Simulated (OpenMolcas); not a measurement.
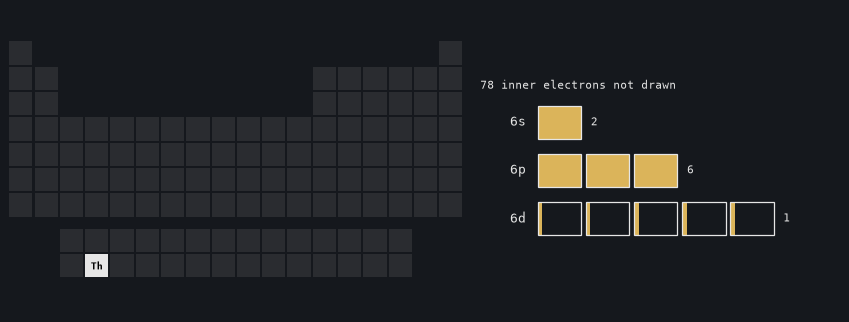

**Figure 1.** Left, the place of thorium in the periodic table; right, the outer shells of the leading configuration of the lowest level: a box for each of the 2l + 1 orbitals, shaded by the share of the shell that is filled, with the electron count at the right.

**Th³⁺: multiconfigurational calculation**

System: Th³⁺.
Method: state-averaged SS-RASPT2, IPEA shift 0, imaginary shift 0.1 hartree, closed shells 6s 6p correlated, active space 1 electron in the shells 6d 7s 7p; RAS3 7p with at most 1 electron, basis ANO-RCC-VTZP, DKH2 scalar Hamiltonian, spin-orbit coupling by RASSI with atomic mean-field integrals (OpenMolcas).

**Input file**
```
&GATEWAY
Coord
1

Th 0.0 0.0 0.0
Basis=ANO-RCC-VTZP
Group=XYZ
NoMove
AngMom=0.0 0.0 0.0
AMFI
&SEWARD
&RASSCF
FileOrb=start.orb
Symmetry=1
Spin=2
nActEl=1 0 0
Inactive=21 22
Ras2=6 0
CIRoot=6 6 1
SDav=6
CIMx=300
Iter=120 100
PrWF=0.3
OrbListing=Nothing
MaxOrb=0
Atom
>>> COPY $Project.JobIph JOBPRE
&RASSCF
FileOrb=start.orb
Symmetry=2
Spin=2
nActEl=1 0 1
Inactive=21 22
Ras2=6 0
Ras3=0 3
CIRoot=3 3 1
SDav=3
CIMx=300
Iter=120 100
PrWF=0.3
OrbListing=Nothing
MaxOrb=0
Thrs=2.0e-7 1.0e-1 5.0e-4
Atom
>>> COPY $Project.JobIph JOB001
&RASSCF
FileOrb=start.orb
Symmetry=1
Spin=2
nActEl=1 0 1
Inactive=21 22
Ras2=6 0
Ras3=0 3
CIRoot=6 6 1
SDav=6
CIMx=300
Iter=120 100
PrWF=0.3
OrbListing=Nothing
MaxOrb=0
Thrs=2.0e-7 1.0e-1 5.0e-4
Atom
>>> COPY $Project.JobIph JOB002
&RASSI
NrOfJobIphs=2 3 6
1 2 3
1 2 3 4 5 6
IphNames
JOB001
JOB002
EJob
SpinOrbit
DIPRint=1.0
SOCoupling=1000.0
Subsets=2
MEES
Property=10
'ANGMOM' 1 'ANGMOM' 2 'ANGMOM' 3 'MLTPL  1' 1 'MLTPL  1' 2 'MLTPL  1' 3
'AMFI' 1 'AMFI' 2 'AMFI' 3 'MLTPL  2' 6
SOProperty=3
'ANGMOM' 1 'ANGMOM' 2 'ANGMOM' 3
>>> COPY JOB001 $Project.JobIph
&CASPT2
Multistate=3 1 2 3
Frozen=20 19
IPEA=0.0
Imaginary=0.1
MaxIter=60
WThr=0.0 0.3 0.05
PrWF=0.5
NoMix
>>> COPY JOB002 $Project.JobIph
&CASPT2
Multistate=6 1 2 3 4 5 6
Frozen=20 19
IPEA=0.0
Imaginary=0.1
MaxIter=60
WThr=0.0 0.3 0.05
PrWF=0.5
NoMix
```

The file start.orb holds starting orbitals from an earlier step. A driver script formed the levels outside the program, from RASSI's spin-orbit matrix and the CASPT2 energies (for multi-state variants, the effective Hamiltonian), averaged over the components of each term or state. The log and the time are those of the CASPT2 step.

Command:
```bash
OMP_NUM_THREADS=1 MOLCAS_MEM=1689 MOLCAS_PROJECT=a pymolcas a.inp > a.log  # once for each step of the input, in one work folder
```

**Output (extracts)**
```
--- CASPT2 ---
Orbital specifications:
      -----------------------

      Symmetry species                           1   2
                                                ag  au
      Frozen orbitals                           20  19
      Inactive orbitals                          1   3
      Active orbitals                            6   3
      Secondary orbitals                        30  38
      Deleted orbitals                           0   0
      Number of basis functions                 57  63
Type of calculation                        MS-CASPT2
      Fock operator                              state-specific
      IPEA shift                                 0.00
      Real shift                                 0.00
      Imaginary shift                            0.10
      The input orbitals will be transformed to quasi-canonical
Reference energy:      -26419.0297314082
      E2 (Non-variational):      -0.1763639113
      Shift correction:          -0.0002052380
      E2 (Variational):          -0.1765691493
      Total energy:          -26419.2063005575
      Residual norm:              0.0000001204
      Reference weight:           0.94928
      Contributions to the CASPT2 correlation energy
      Active & Virtual Only:          0.0000000000
      One Inactive Excited:          -0.0214126025
      Two Inactive Excited:          -0.1549513088
Reference energy:      -26419.0297314072
      E2 (Non-variational):      -0.1763639111
      Shift correction:          -0.0002052380
      E2 (Variational):          -0.1765691492
      Total energy:          -26419.2063005564
      Residual norm:              0.0000001204
      Reference weight:           0.94928
      Contributions to the CASPT2 correlation energy
      Active & Virtual Only:          0.0000000000
      One Inactive Excited:          -0.0214126023
      Two Inactive Excited:          -0.1549513088
::    CASPT2 Root  1     Total energy: -26419.20630056
::    CASPT2 Root  2     Total energy: -26419.20630056
::    CASPT2 Root  3     Total energy: -26419.20630056
::    MS-CASPT2 Root  1     Total energy: -26419.20630056
::    MS-CASPT2 Root  2     Total energy: -26419.20630056
::    MS-CASPT2 Root  3     Total energy: -26419.20630056
--- CASPT2 ---
Orbital specifications:
      -----------------------

      Symmetry species                           1   2
                                                ag  au
      Frozen orbitals                           20  19
      Inactive orbitals                          1   3
      Active orbitals                            6   3
      Secondary orbitals                        30  38
      Deleted orbitals                           0   0
      Number of basis functions                 57  63
Type of calculation                        MS-CASPT2
      Fock operator                              state-specific
      IPEA shift                                 0.00
      Real shift                                 0.00
      Imaginary shift                            0.10
      The input orbitals will be transformed to quasi-canonical
Reference energy:      -26419.2780062493
      E2 (Non-variational):      -0.1894156599
      Shift correction:          -0.0002196798
      E2 (Variational):          -0.1896353397
      Total energy:          -26419.4676415889
      Residual norm:              0.0000001262
      Reference weight:           0.94535
      Contributions to the CASPT2 correlation energy
      Active & Virtual Only:         -0.0000000000
      One Inactive Excited:          -0.0434287838
      Two Inactive Excited:          -0.1459868761
Reference energy:      -26419.2780062493
      E2 (Non-variational):      -0.1894156284
      Shift correction:          -0.0002196794
      E2 (Variational):          -0.1896353079
      Total energy:          -26419.4676415571
      Residual norm:              0.0000001261
      Reference weight:           0.94535
      Contributions to the CASPT2 correlation energy
      Active & Virtual Only:         -0.0000000000
      One Inactive Excited:          -0.0434287507
      Two Inactive Excited:          -0.1459868777
::    CASPT2 Root  1     Total energy: -26419.46764159
::    CASPT2 Root  2     Total energy: -26419.46764156
::    CASPT2 Root  3     Total energy: -26419.46764207
::    CASPT2 Root  4     Total energy: -26419.46764285
::    CASPT2 Root  5     Total energy: -26419.46764156
::    CASPT2 Root  6     Total energy: -26419.41576970
::    MS-CASPT2 Root  1     Total energy: -26419.46764298
::    MS-CASPT2 Root  2     Total energy: -26419.46764226
::    MS-CASPT2 Root  3     Total energy: -26419.46764157
::    MS-CASPT2 Root  4     Total energy: -26419.46764155
::    MS-CASPT2 Root  5     Total energy: -26419.46764131
::    MS-CASPT2 Root  6     Total energy: -26419.41576965
```

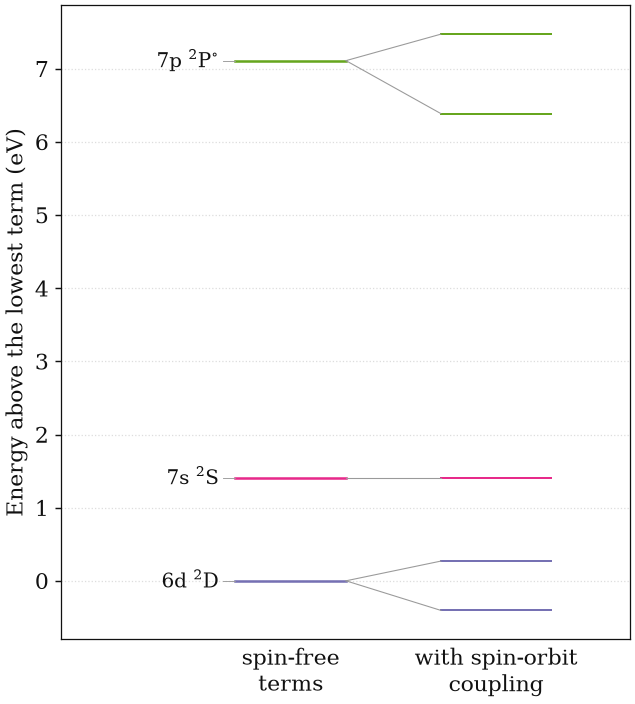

**Figure 2.** Terms of Th³⁺ (thorium, Z = 90) without and with spin-orbit coupling; the J values are left off. 6d ²D (at 0) splits over 0.673 eV into J = 3/2, 5/2 from the bottom up (normal); 7s ²S (at 1.41 eV) gives the one level J = 1/2; 7p ²P° (at 7.11 eV) splits over 1.09 eV into J = 1/2, 3/2 from the bottom up (normal). The ground level lies 0.404 eV below the lowest term.

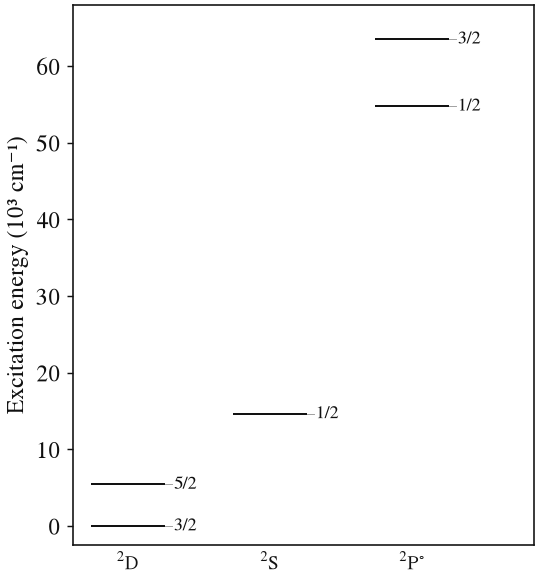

**Figure 3.** Level diagram of Th³⁺. The lowest level is 6d ²D₃/₂. The first excited level, 6d ²D₅/₂, lies at 5,430 cm⁻¹. Among those computed, the lowest level of opposite parity, 7p ²P°₁/₂, is at 54,800 cm⁻¹. The leading LS term holds 100 % of a level on average. The ground level has g = 0.800. Spin-orbit coupling puts the ground level 3,260 cm⁻¹ below the lowest spin-free term.

```tsv
Configuration	Level	E (cm⁻¹)
6d	²D₃/₂	0
6d	²D₅/₂	5,431
7s	²S₁/₂	14,640
7p	²P°₁/₂	54,780
7p	²P°₃/₂	63,530
```

**Summary**

- outcome: converged
- lowest level: 6d ²D₃/₂
- first excited level: 6d ²D₅/₂, 5,431 cm⁻¹
- energy of the lowest spin-free term: −26419.46764 hartree
- energy of the lowest spin-orbit level: −26419.48249 hartree
- CASPT2 correlation energy: −0.1896 hartree
- largest spread among components of a term: 0.3 cm⁻¹
- lowest reference weight: 0.945
- hardware: 1 thread of Arm Neoverse V1, 24 GiB of memory available, shared host
- wall time: 7.4 s

**Remarks**

The run is of multi-state type; this report uses its single-state energies. Caveats: listed ground configuration lies outside the active space; only configurations of the active space are included.
